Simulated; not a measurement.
# Sb_Si in SiO₂: formation energy and charge states

Sb on a Si site (Sb_Si) in SiO₂ (P3₁21), in a supercell of 72 atoms. The total energies were computed with r²SCAN. Formation energies are given with chemical potentials of the pure elements. For Si that is the Si-rich limit. Other conditions shift all charge states alike, by an amount that depends on the compounds of Sb too. The solid line is the lowest formation energy, dotted lines continue each charge state, and the slope is the charge.

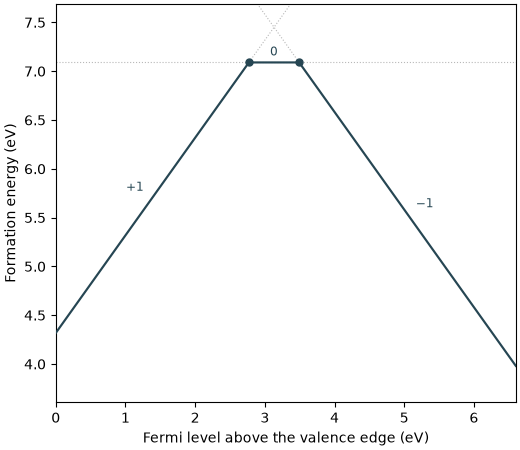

From the valence edge to the conduction edge the lowest charge state goes +1 → 0 → −1. The transition levels are ε(+1/0) = 2.77 eV and ε(0/−1) = 3.49 eV, counted from the valence edge.

Charge states from +1 to −1 were run. The corrections for finite cell size reach 0.67 eV. The gap is 6.60 eV in r²SCAN, as a rule still less than the measured one. The chemical potential of Sb is that of the pure element; where a compound with the host's elements holds it more firmly, the true limit is lower, which raises all these energies alike and leaves the levels alone.

Wall times in the study that this comes from, which may hold more runs than are used here, all on 4 threads of Arm Neoverse V1, shared host:

| run | level | formula | atoms | charge | k-mesh | cutoff | runs | wall time |
| --- | --- | --- | --- | --- | --- | --- | --- | --- |
| relaxation of atoms | r2SCAN | Si23SbO48 | 72 | -1 | 1×1×1 | 500 eV | 1 | 6.1 min |
| relaxation of atoms | r2SCAN, spin-polarised | Si23SbO48 | 72 | 0 | 1×1×1 | 500 eV | 1 | 6.3 min |
| relaxation of atoms | r2SCAN | Si23SbO48 | 72 | +1 | 1×1×1 | 500 eV | 1 | 2.2 min |
| relaxation of atoms and bands | r2SCAN | SiO2 | 9 | 0 | 2×2×2 | 500 eV | 1 | 74 s |
| SCF, from a saved state | r2SCAN | Si23SbO48 | 72 | -1 | 2×2×2 | 500 eV | 1 | 1.8 min |
| SCF, from a saved state | r2SCAN, spin-polarised | Si23SbO48 | 72 | 0 | 2×2×2 | 500 eV | 2 | 4.7 min each |
| SCF and fields at the nuclei, from a saved state | r2SCAN, spin-polarised | Si23SbO48 | 72 | 0 | 2×2×2 | 500 eV | 1 | 4.2 min |
| SCF, from a saved state | r2SCAN | Si23SbO48 | 72 | +1 | 2×2×2 | 500 eV | 1 | 1.8 min |
| SCF and bands | r2SCAN | SiO2 | 9 | 0 | 4×4×4 | 500 eV | 1 | 44 s |
| place-levels (post-processing) | r2SCAN | Si23SbO48 | 72 | 0 | – | – | 1 | 0.33 s |

Each time is that of one step. Some steps read the files of earlier runs, which need not all be listed here.
